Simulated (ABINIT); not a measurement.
# Electron bands of Li₂NH

Li₂NH in the trigonal space group R3m, a = 3.603 Å and c = 9.097 Å. The plot shows bands calculated in ABINIT with the PBEsol functional (a plane-wave cutoff of 980 eV). Dots are the computed points. Zero is the top of the valence band.

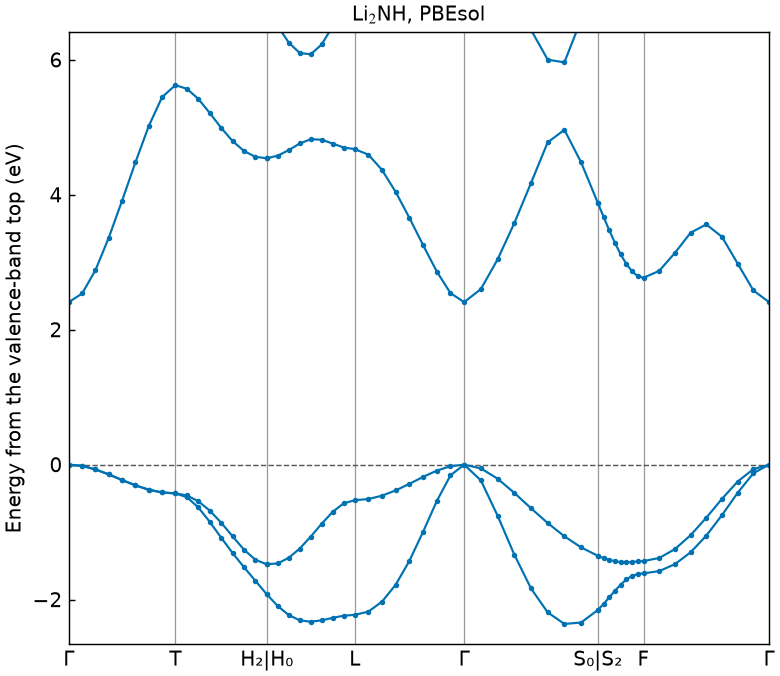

Both band edges lie at Γ on this path. The smallest gap on the path, 2.41 eV, is a vertical one to within 0.01 eV. The uppermost set of filled bands, two in number, spans 2.4 eV on these lines. PBEsol as a rule gives too small a gap, so the measured one is probably larger. The run says nothing on whether this crystal structure is the stable one.

Measured cost of this study's runs, whether or not they are used above (ABINIT, PBEsol, Li2HN, 4 atoms, cutoff 36 Ha), all on 1 thread of Intel Xeon Platinum 8375C at 2.90GHz (Ice Lake), shared host:

| run | k-mesh | wall time |
| --- | --- | --- |
| SCF | 8×8×8 | 55 s |
| bands | – | 19 s |

Each time is that of one step. Some steps read the files of earlier runs, which need not all be listed here.
